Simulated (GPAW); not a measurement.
Computed Na K edges (GPAW, LDA, full core hole (charged cell), supercells with 5.7 to 6.8 Å between holes, Gaussian full width 0.9 eV up to 4 eV, rising linearly to 3.5 eV at 25 eV) of these absorbers are given in random order:
A. NaF (Villiaumite, Fm-3m): 6 F at 2.32 Å (octahedral, site symmetry m-3m)
B. NaMgF3 (Pm-3m): 12 F at 2.79 Å (cuboctahedral, site symmetry m-3m)

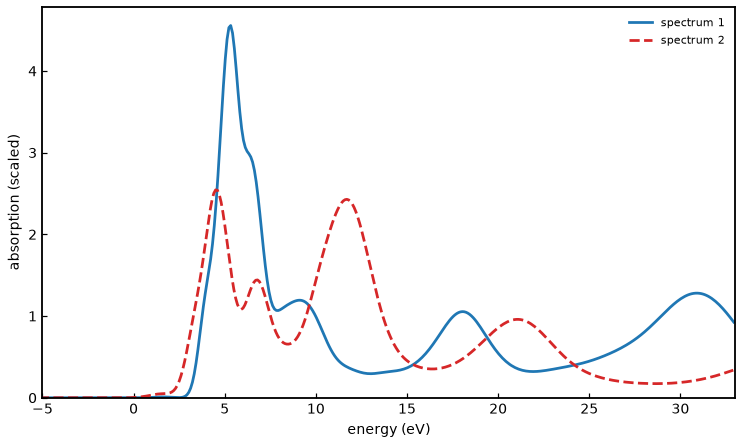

Energy from 1064.1 eV of photon energy (total-energy differences plus the lowest empty eigenvalue of the charged cell, less 11.9 eV, the free-atom term for the hole's spin); mean of 1 over the first 20 eV. In the free atom LDA prices this hole about 6 eV below PBE, which is itself good to a few eV.

Question: Which spectrum belongs to which crystal?

Spectrum 1 is B (rising edge 1067.8 eV, maxima 4.4 eV (4.56) and 8.2 eV (1.19) above its zero). Spectrum 2 is A (rising edge 1067.1 eV, maxima 4.5 eV (2.54) and 11.7 eV (2.43) above its zero). After the best relative shift (up to 4 eV allowed) the shapes differ by 68 % r.m.s. (of the curve's own r.m.s. level). Between 0 and 20 eV on the axis shown, they part most near 5.4 eV, where NaMgF3 (Pm-3m) is higher by 3.0. The rising edges span 0.6 eV, lowest for NaF (Villiaumite, Fm-3m).

 Lifetime broadening is put in by hand, and intensities beyond about 20 eV depend on it. Meshes are coarse enough for small ripples in NaF (Villiaumite, Fm-3m) and NaMgF3 (Pm-3m). Some cells keep the holes under 6.5 Å apart, so shapes are probably not fully converged. The structures are entries of the Crystallography Open Database and the Materials Project (computed), used as given.

Wall times in the study that this comes from, which may hold more runs than are used here (GPAW, LDA, cutoff 500 eV), all on 4 MPI ranks of Intel Xeon 6975P-C (Granite Rapids), shared host:

| run | formula | atoms | k-mesh | spectrum's k-mesh | empty bands | core hole | wall time |
| --- | --- | --- | --- | --- | --- | --- | --- |
| SCF | NaMgF3 | 5 | 6×6×6 | – | – | – | 5.2 s |
| SCF | NaMgF3 | 20 | 3×3×3 | – | – | – | 19 s |
| core-level spectrum | NaMgF3 | 20 | 3×3×3 | 4×4×4 | 149 | FCH | 75 s |
| SCF | NaF | 2 | 9×9×9 | – | – | – | 3.9 s |
| SCF | NaF | 12 | 4×4×4 | – | – | – | 18 s |
| core-level spectrum | NaF | 12 | 4×4×4 | 4×5×5 | 92 | FCH | 50 s |

[Hosts, paths, dates, database ids (printed as entryN), source tags and the programs' standing remarks are cut or masked in the printed files.]
